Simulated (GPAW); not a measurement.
# Electron bands of PbF₂

Fluorocronite (PbF₂) in the cubic space group Fm3̄m; a = 5.927 Å. The plot shows bands computed with PBE in GPAW (a plane-wave cutoff of 600 eV). Dots are the computed points. Zero is the top of the valence band.

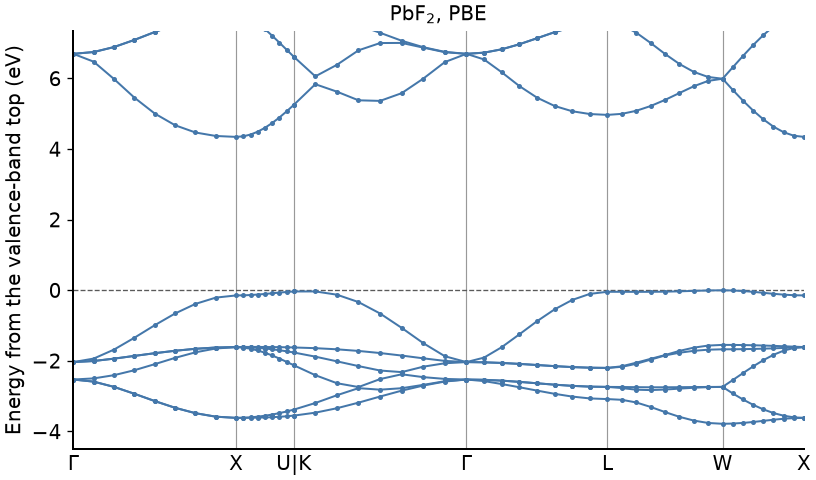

Along this path the valence-band top lies at W and the conduction-band bottom at X. That makes an indirect gap of 4.35 eV. Vertical transitions start at 4.49 eV, at X. The top valence bands (6 of them) reach down to −3.8 eV. Gaps from PBE tend to fall short of measured ones, often by a third or more. Spin–orbit coupling is left out; with Pb in the crystal it would split and shift some of these bands, gaps included.

| point | highest filled (eV) | lowest empty (eV) | difference (eV) |
| --- | --- | --- | --- |
| Γ | −2.03 | 6.70 | 8.73 |
| X | −0.15 | 4.35 | 4.49 |
| U | −0.03 | 5.25 | 5.29 |
| K | −0.03 | 5.25 | 5.29 |
| L | −0.04 | 4.97 | 5.01 |
| W | 0.00 | 5.99 | 5.99 |

Wall times in the study that this comes from, which may hold more runs than are used here (GPAW, PBE, PbF2, 3 atoms, cutoff 600 eV), all on 4 MPI ranks of Arm Neoverse V1, shared host:

| run | k-mesh | wall time |
| --- | --- | --- |
| SCF | 8×8×8 | 9.6 s |
| bands | – | 13 s |

Each time is that of one step. Some steps read the files of earlier runs, which need not all be listed here.
